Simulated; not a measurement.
# Debugging a many-body input for SnPS3 (Pc)

What is wrong with this input for SnPS3 (Pc)?

Calculated with an electronic-structure code; G0W0 on LDA, plane waves, PAW.

### 1. The starting structure

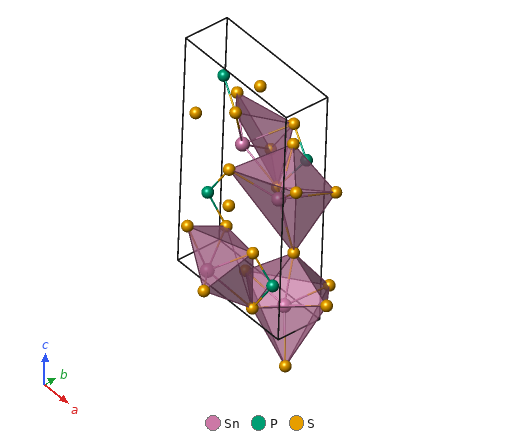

The starting structure, seen slightly off an axis (tin pink, phosphorus teal, sulfur orange). Bonds to atoms that aren't drawn are left out. Some periodic images of atoms are drawn too.

The cell and positions come from the Crystallography Open Database and are kept as given unless a step says otherwise. The default PAW set here is soft_2. Its files were made with PBE.

### 2. First try

File input.yaml:

```yaml
crystal:
  lattice:
    - [6.513, 0.0, 0.0]
    - [0.0, 7.488, 0.0]
    - [-6.3247841141, 0.0, 9.3761110691]
  atoms:
    - { symbol: Sn, position: [0.8046, 0.3856, 0.527] }
    - { symbol: Sn, position: [0.8046, 0.6144, 0.027] }
    - { symbol: Sn, position: [0.2409, 0.1245, 0.0279] }
    - { symbol: Sn, position: [0.2409, 0.8755, 0.5279] }
    - { symbol: P, position: [0.8728, 0.8608, 0.6836] }
    - { symbol: P, position: [0.8728, 0.1392, 0.1836] }
    - { symbol: P, position: [0.1266, 0.6447, 0.8174] }
    - { symbol: P, position: [0.1266, 0.3553, 0.3174] }
    - { symbol: S, position: [0.1021, 0.0517, 0.6942] }
    - { symbol: S, position: [0.1021, 0.9483, 0.1942] }
    - { symbol: S, position: [0.9025, 0.448, 0.805] }
    - { symbol: S, position: [0.9025, 0.552, 0.305] }
    - { symbol: S, position: [0.7038, 0.9462, 0.7788] }
    - { symbol: S, position: [0.7038, 0.0538, 0.2788] }
    - { symbol: S, position: [0.3652, 0.7437, 0.0149] }
    - { symbol: S, position: [0.3652, 0.2563, 0.5149] }
    - { symbol: S, position: [0.6407, 0.7511, 0.4898] }
    - { symbol: S, position: [0.6407, 0.2489, 0.9898] }
    - { symbol: S, position: [0.2859, 0.5633, 0.7147] }
    - { symbol: S, position: [0.2859, 0.4367, 0.2147] }
kpoints:
  mp_grid: { grid: [1, 1, 1] }
hamiltonian:
  xc: lda
scf:
  occupations: { method: fixed }
gw:
  n_empty_bands: 742
  ecut_chi: 80
  qp_bands: [v4, c4]
  qp_kpoints: band_edges
  screening: { model: contour_deformation }
```

On the command line:

```
dft run input.yaml --threads 3 --pin off --max-ram 92160MiB --backend cuda --events-out ev --progress --plain --runs-dir out --devices 1 --max-vram 13GiB
```

Numbers of over 12 decimals in the logs are rounded to 6 here.

Log:

```text
GPUs: using 1 of 1 available (devices: 1).
Engine: dft, x86_64-unknown-linux-gnu
Pseudopotentials: kind: paw
Pseudopotential: Sn, paw, valence charge 14, recommended cutoff 420 eV (normal), Sn.paw
Pseudopotential: P, paw, valence charge 5, recommended cutoff 420 eV (normal), P.paw
Pseudopotential: S, paw, valence charge 6, recommended cutoff 420 eV (normal), S.paw
Functional definition: SPW92
  exchange = slater_x
  correlation = pw_c
device memory: the entry about to start is reckoned to put 2.2 GiB on a device that reports 37.7 GiB free (of which the cap on the GPU budget leaves the run 13.0 GiB)
GPU FFT provider: cuFFT
GPU libraries: cuBLAS 13.8.2, cuFFT 12.4.0, cuSOLVER 12.3.4
Crystal: 20 atoms, lattice volume = 457.267 Å³
Basis set: ecut = 420 eV, 8927 PW (Γ)
Bands: 94, of which v1, the nominal top of the filled ones, is band 74 counted from 1 (73 counted from 0)
Symmetry: 2 space group operations
Space group: Pc (ITA 7), of the structure as read, at distance tolerance 7.7e-5 Å
k-points: 1
Non-local potential: Sn, projectors of the file, l = 0: 2, l = 1: 2, l = 2: 2, l = 3: 2
Non-local potential: P, projectors of the file, l = 0: 2, l = 1: 2, l = 2: 2
Non-local potential: S, projectors of the file, l = 0: 2, l = 1: 2, l = 2: 2
PAW form: soft (Blöchl's): semilocal exchange-correlation on the pseudo side does not see the compensation charge
PAW frozen core: Sn, regenerated for the run's functional, and the local potential with it (the file was generated under x = pbe(κ = 0.804, μ = 0.219515), c = pbe(β = 0.066725))
PAW frozen core: P, regenerated for the run's functional, and the local potential with it (the file was generated under x = pbe(κ = 0.804, μ = 0.219515), c = pbe(β = 0.066725))
PAW frozen core: S, regenerated for the run's functional, and the local potential with it (the file was generated under x = pbe(κ = 0.804, μ = 0.219515), c = pbe(β = 0.066725))
PAW one-centre angular grid: Sn, 590 points (default); XC on 64 Gauss nodes
PAW one-centre angular grid: P, 110 points (default); XC on 64 Gauss nodes
PAW one-centre angular grid: S, 110 points (default); XC on 64 Gauss nodes
Initial density: superposition of atomic densities (neutral atoms: chi_scale 0, normalization atom), corrected by the library's trained network
Initial wavefunctions: pseudopotential atomic-orbital guess
GPU buffer pool allocated for 194400 grid points (all kernels)
GPU transforms: local potential and band sums: pruned to the plane-wave sphere, on 45×50×75
Functional: x = slater, c = lda
SCF iter   1: F=—  HF=-36863.489784 eV  |F-HF|=—  |Δ(HF+E_count)|=         —  Δρ=7.99e-3  dr2=3.56e-1  ethr=1.77e-3  ⟨swp⟩=5.0  Hψ=380  notcnv=0  defer=17
preconditioner: auto → Resta (q_TF=auto, 2.261 Å⁻¹)  ε∞=3.5  [insulator: Δε(μ)=2.149 eV  Ē_g=13.349 eV  n_scr=94 (ndim 8)  ℏωp=21.1 eV  f_vac=0.009  ε∞_Penn≈3.5]
SCF iter   2: F=—  HF=-36863.392144 eV  |F-HF|=—  |Δ(HF+E_count)|=   9.76e-2  Δρ=3.81e-3  dr2=5.72e-2  ethr=2.41e-4  ⟨swp⟩=2.0  Hψ=146  notcnv=0  defer=18
SCF iter   3: F=—  HF=-36863.377633 eV  |F-HF|=—  |Δ(HF+E_count)|=   1.45e-2  Δρ=1.05e-3  dr2=5.86e-3  ethr=3.87e-5  ⟨swp⟩=4.0  Hψ=160  notcnv=0  defer=18
SCF iter   4: F=—  HF=-36863.376706 eV  |F-HF|=—  |Δ(HF+E_count)|=   9.27e-4  Δρ=2.53e-4  dr2=4.62e-4  ethr=3.96e-6  ⟨swp⟩=3.0  Hψ=123  notcnv=0  defer=18
SCF iter   5: F=—  HF=-36863.376738 eV  |F-HF|=—  |Δ(HF+E_count)|=   3.17e-5  Δρ=8.34e-5  dr2=3.98e-5  ethr=3.12e-7  ⟨swp⟩=3.0  Hψ=192  notcnv=0  defer=18
SCF iter   6: F=—  HF=-36863.376740 eV  |F-HF|=—  |Δ(HF+E_count)|=   1.90e-6  Δρ=3.05e-5  dr2=7.84e-6  ethr=2.69e-8  ⟨swp⟩=2.0  Hψ=168  notcnv=0  defer=18
SCF iter   7: F=—  HF=-36863.376739 eV  |F-HF|=—  |Δ(HF+E_count)|=   1.15e-6  Δρ=6.93e-6  dr2=3.12e-7  ethr=5.30e-9  ⟨swp⟩=3.0  Hψ=152  notcnv=0  defer=18
[...]
NSCF: frozen V_eff on 1 k-points
device memory: the entry about to start is reckoned to put 1.5 GiB on a device that reports 30.4 GiB free (of which the cap on the GPU budget leaves the run 13.0 GiB)
NSCF: frozen V_eff on 1 k-points
device memory: the entry about to start is reckoned to put 1.5 GiB on a device that reports 30.4 GiB free (of which the cap on the GPU budget leaves the run 13.0 GiB)
NSCF: frozen V_eff on 1 k-points
device memory: the entry about to start is reckoned to put 1.5 GiB on a device that reports 30.4 GiB free (of which the cap on the GPU budget leaves the run 13.0 GiB)
NSCF: frozen V_eff on 1 k-points
device memory: the entry about to start is reckoned to put 1.5 GiB on a device that reports 30.4 GiB free (of which the cap on the GPU budget leaves the run 13.0 GiB)
NSCF: frozen V_eff on 1 k-points
device memory: the entry about to start is reckoned to put 1.4 GiB on a device that reports 30.4 GiB free (of which the cap on the GPU budget leaves the run 13.0 GiB)
NSCF: frozen V_eff on 1 k-points
device memory: the entry about to start is reckoned to put 1.5 GiB on a device that reports 30.3 GiB free (of which the cap on the GPU budget leaves the run 13.0 GiB)
NSCF: frozen V_eff on 1 k-points
device memory: the entry about to start is reckoned to put 1.5 GiB on a device that reports 30.3 GiB free (of which the cap on the GPU budget leaves the run 13.0 GiB)
NSCF: frozen V_eff on 1 k-points
device memory: the entry about to start is reckoned to put 1.5 GiB on a device that reports 32.3 GiB free (of which the cap on the GPU budget leaves the run 13.0 GiB)
NSCF: frozen V_eff on 1 k-points
device memory: the entry about to start is reckoned to put 1.5 GiB on a device that reports 37.9 GiB free (of which the cap on the GPU budget leaves the run 13.0 GiB)
NSCF: frozen V_eff on 1 k-points
device memory: the entry about to start is reckoned to put 1.5 GiB on a device that reports 37.9 GiB free (of which the cap on the GPU budget leaves the run 13.0 GiB)
NSCF: frozen V_eff on 1 k-points
device memory: the entry about to start is reckoned to put 1.5 GiB on a device that reports 37.9 GiB free (of which the cap on the GPU budget leaves the run 13.0 GiB)
NSCF: frozen V_eff on 1 k-points
device memory: the entry about to start is reckoned to put 1.5 GiB on a device that reports 37.9 GiB free (of which the cap on the GPU budget leaves the run 13.0 GiB)
NSCF: frozen V_eff on 1 k-points
SCF converged after 8 iterations
Free energy (F): -36863.376739 eV
Harris-Foulkes:  -36863.376739 eV  (|F-HF|=6.40e-8)
Internal energy: -36863.376739 eV  (E = F + TS)
E sigma→0 (E₀):  -36863.376739 eV
Fermi energy:    5.506190 eV
--- Per-component energies (eV) ---
  E_band       = -612.204826
  E_kinetic    = 2320.758018
  E_local      = -6538.527118  (includes V_loc(G=0)·N_el)
  E_nonlocal   = 378.151274
  E_hartree    = 3206.622774
  E_xc         = -2920.470761
  E_vxc        = -1695.069039  (∫ρ·V_xc dr)
  E_paw        = -24947.404703  (= ΣΔE_a)
  E_vpaw       = -1490.772960  (= ΣTr[D̂ρ^β])
  E_aug_tail   = 0.000031  (compensation charges beyond the density's cutoff)
  E_ewald      = -8366.513623
  E_core_change = 4.007369  (= ΣΔE_core)
  E_smearing   = -0.000000  (= −TS)
  E_closure    = 0.000000  (closes the sum)
  Σ components = -36863.376739   (vs F -36863.376739, Δ=0.00e0)
--- Band table (eV) ---
  k-point 0: bands = [... 70 lower, 5.1721, 5.2986, 5.3594, 5.5062, 7.6426, 7.8503, 8.2346, 8.2427, ... 16 higher]
--- G₀W₀: contour deformation, 6 samples at zero and on the imaginary axis and 1 off it, 1 q-point, 742 empty bands' worth ---
  eigenvalues of the whole cell's RPA ε∞ on this k-mesh (on a slab, of 1 + 4πα/V) = 7.7343, 8.3601, 10.0220; static W/v taken at q = 0 is 0.117011
  gw.qp_kpoints: band_edges: 1 of 1 stored k-point solved, in 1 pass; an edge of the gap read off the rows below is read off those points alone
    ik  band        ε_KS         Σx   Σc(E_QP)       V_xc       Z   E_QP_lin       E_QP  E_QP is
     0    71      5.1721   -18.1276     2.6121   -15.2693  0.7285     4.9247     4.9260  root
     0    72      5.2986   -17.7798     2.2365   -15.3581  0.7359     5.1128     5.1135  root
     0    73      5.3594   -17.8224     2.3930   -15.2100  0.7323     5.1391     5.1401  root
     0    74      5.5062   -17.5468     1.9871   -15.4222  0.7394     5.3683     5.3687  root
     0    75      7.6426    -8.0155    -4.1780   -12.7812  0.7594     8.2366     8.2303  root
     0    76      7.8503    -8.2469    -4.1617   -13.0086  0.7596     8.4572     8.4504  root
     0    77      8.2346    -8.1908    -4.2043   -13.0098  0.7586     8.8566     8.8492  root
     0    78      8.2427    -8.4220    -4.3721   -13.4370  0.7563     8.8936     8.8855  root
```

Wall time 11 s (1 × NVIDIA H100 80GB HBM3 (shared by 6 runs) with 3 threads of AMD EPYC 7R13 (Zen 3), shared host); peak memory 1.5 GiB.

In the SCF lines HF is the Harris–Foulkes energy and dr2 the Hartree energy of the density residual, in eV; the loop may stop once dr2 is under the threshold and the program's other checks hold. Hψ counts applications of the Hamiltonian.

Q: What is the fault?

The run ended normally, though the input holds a fault or crude settings.

The fault: G0W0 on a mesh far too coarse. So few points can't sample the density or the screening, and the band edges may lie elsewhere in the zone.

It printed a gap of 2.86 eV, which is an artefact of the settings.

### 3. A better input

Now the one-shot GW correction: screening in the RPA, then the self-energy of the levels asked for.

input.yaml, as its differences from that of step 2:

```diff
@@ -27,3 +27,3 @@
 kpoints:
-  mp_grid: { grid: [1, 1, 1] }
+  mp_grid: { grid: [4, 2, 2] }
 hamiltonian:
@@ -33,4 +33,4 @@
 gw:
-  n_empty_bands: 742
-  ecut_chi: 80
+  n_empty_bands: 634
+  ecut_chi: 72
   qp_bands: [v4, c4]
```

Log:

```text
GPUs: using 1 of 1 available (devices: 1).
[...]
GPU FFT provider: cuFFT
GPU libraries: cuBLAS 13.8.2, cuFFT 12.4.0, cuSOLVER 12.3.4
Crystal: 20 atoms, lattice volume = 457.267 Å³
Basis set: ecut = 420 eV, 8927 PW (Γ)
Bands: 94, of which v1, the nominal top of the filled ones, is band 74 counted from 1 (73 counted from 0)
Symmetry: 2 space group operations
[...]
k-points: 12 of 16 (time reversal used)
[...]
GPU buffer pool allocated for 194400 grid points (all kernels)
[...]
SCF iter   1: F=—  HF=-36863.598261 eV  |F-HF|=—  |Δ(HF+E_count)|=         —  Δρ=6.01e-3  dr2=1.74e-1  ethr=1.77e-3  ⟨swp⟩=5.9  Hψ=4460  notcnv=0  defer=214
[...]
SCF iter   8: F=-36863.535646 eV  HF=-36863.535646 eV  |F-HF|=5.16e-8  |Δ(HF+E_count)|=   1.48e-8  Δρ=2.86e-6  dr2=6.96e-8  ethr=6.76e-11  ⟨swp⟩=15.1  Hψ=6397  notcnv=0
SCF 1 converged in 8 iterations: F = -36863.535646 eV  dr2 = 6.96e-8
[...]
0    71      5.1811   -17.7715     2.3197   -15.2655  0.7372     4.9942     4.9948  root
     0    72      5.2915   -17.1529     1.7198   -15.3453  0.7472     5.2035     5.2037  root
     0    73      5.3480   -17.2892     1.9607   -15.1981  0.7428     5.2173     5.2176  root
     0    74      5.4643   -16.8856     1.4488   -15.3991  0.7514     5.4266     5.4266  root
     0    75      7.6549    -8.4780    -3.6592   -12.8026  0.7726     8.3269     8.3203  root
     0    76      7.8637    -8.7558    -3.5953   -13.0056  0.7730     8.5246     8.5181  root
     0    77      8.2453    -8.6146    -3.7338   -13.0354  0.7702     8.9403     8.9324  root
     0    78      8.2636    -8.8075    -3.8922   -13.4222  0.7693     8.9948     8.9861  root
[...]
11    75      8.1412    -8.8714    -3.5983   -13.1022  0.7708     8.7802     8.7737  root
    11    76      8.1412    -8.8714    -3.5983   -13.1022  0.7708     8.7802     8.7737  root
    11    77      8.4354    -8.6294    -3.8877   -13.2215  0.7657     9.1489     9.1398  root
    11    78      8.4354    -8.6294    -3.8877   -13.2215  0.7657     9.1489     9.1398  root
[key lines of the parts left out:]
SCF converged after 8 iterations
Free energy (F): -36863.535646 eV
Fermi energy:    5.609683 eV
```

Run time: 1.9 min. Hardware: 1 × NVIDIA H100 80GB HBM3 (shared by 6 runs) with 3 threads; peak memory 3.3 GiB; 3.2 min of CPU time.

This step gave:

```yaml
bands_summed: 708
rpa_eps_infinity_on_this_mesh_eigenvalues: 8.060, 8.774, 9.282
plane_waves_in_the_screening_matrix: 633
q_points_in_the_mesh: 16
g0w0_gap_on_the_mesh: 2.449 eV
k_of_the_valence_top: 0.25, -0.5, -0.5
k_of_the_conduction_bottom: -0.5, 0, 0
starting_gap_on_the_mesh: 1.799 eV
z_at_the_valence_top: 0.7535
z_at_the_conduction_bottom: 0.7754
least_direct_g0w0_gap_on_the_computed_points: 2.594 eV
```

The gap on the mesh goes from 1.80 eV to 2.45 eV, a correction of +0.65 eV. Between the two edge states, bare exchange in place of the xc potential would open the gap by 5.50 eV, and correlation takes back 4.85 eV.

### 4. Summary of results

* first try: converged after 11 s
* better run: G0W0 gap on the mesh 2.45 eV (4×2×2 mesh, 634 empty bands, screening to 72 eV)

The second run differs in: mesh, empty bands and screening cutoff (eV). Bands and cutoff are finite, so the gap is not at the basis limit. The miss can reach some tenths of an eV and take either sign; the mesh is an error of its own. The 4×2×2 mesh is coarse for this cell (its supercell is 15 Å along the shortest edge). The RPA ε∞ on it, from the LDA start, is 8.06, 8.77 and 9.28; such meshes misread the long-range screening, most where the gap is narrow. The many-body steps are scalar-relativistic: spin-orbit coupling is not in them.

[Paths, hosts, dates, memory and timing lines, banners, echoed tables and standing remarks are left out of the program output.]

[Logs are printed without paths, hosts, clocks, repeated set-up lines and the standing remarks that a program may print on its own settings, such as how far it seeks lower states.]

[Runs of the session that timed out or met a known fault of the program may be left out.]

[Cells called generated may have been cut or substituted from an entry of the Crystallography Open Database or the Materials Project.]

[Hosts, paths, dates, database ids (printed as entryN), source tags and the programs' standing remarks are cut or masked in the printed files.]
